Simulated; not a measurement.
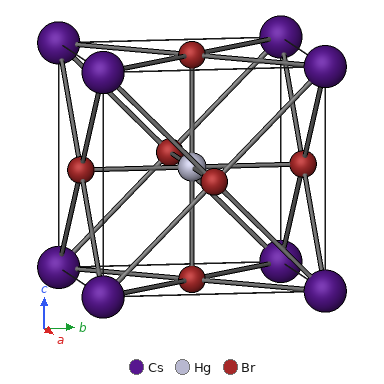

System: CsHgBr₃, space group Pm-3m (No. 221). The picture shows the cell.

Structure:
```
CELL_PARAMETERS angstrom
5.77000 0.00000 0.00000
0.00000 5.77000 0.00000
0.00000 0.00000 5.77000
ATOMIC_POSITIONS crystal
Cs 0.00000 0.00000 0.00000
Hg 0.50000 0.50000 0.50000
Br 0.00000 0.50000 0.50000
Br 0.50000 0.00000 0.50000
Br 0.50000 0.50000 0.00000
```

Method: biaxial strain in the xy plane and strain along z of a crystal, fractional coordinates fixed, by plane-wave density functional theory with PAW datasets, free energies less that of the undisturbed cell. Level: PBEsol, no spin polarisation.

wave cutoff 420 eV; k mesh 8×8×8; occupations Gaussian; smearing width 0.15 eV; k shift (0, 0, 0) (mesh steps); start as given.

Predict the map of the energy change over strain zz and strain xx = yy. The grid: strain zz −0.03, −0.015, 0, 0.015, 0.03 ; strain xx = yy −0.03, −0.015, 0, 0.015, 0.03.

At the origin a neighbouring grid point lies 24 meV/atom lower, so the given structure isn't at the minimum of this landscape. The energy change is least, −39 meV/atom, at strain zz of −0.03 and strain xx = yy of −0.03, and largest, 69 meV/atom, at strain zz of 0.03 and strain xx = yy of 0.03. Near the origin the softest direction lies along strain zz, turned by about 23° so that strain xx = yy takes the opposite sign; the curvature across the valley is 6.8 times that along it.

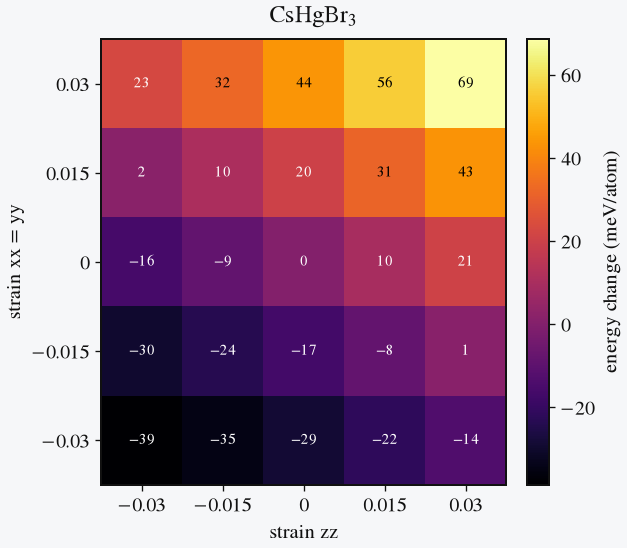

Keep in mind: reference crystal is not relaxed.

Time and hardware: 25 of the runs behind this (PBEsol single point; inputs of 5 atoms) took 12 to 40 s of wall time each (median 29 s), on one thread of Arm Neoverse V1. Launch command: `dft run input.yaml --threads 1 --pin off --max-ram 2560MiB --backend cpu --events-out ev --progress --plain --runs-dir out`. The hosts were shared with other jobs. The program was a development build.
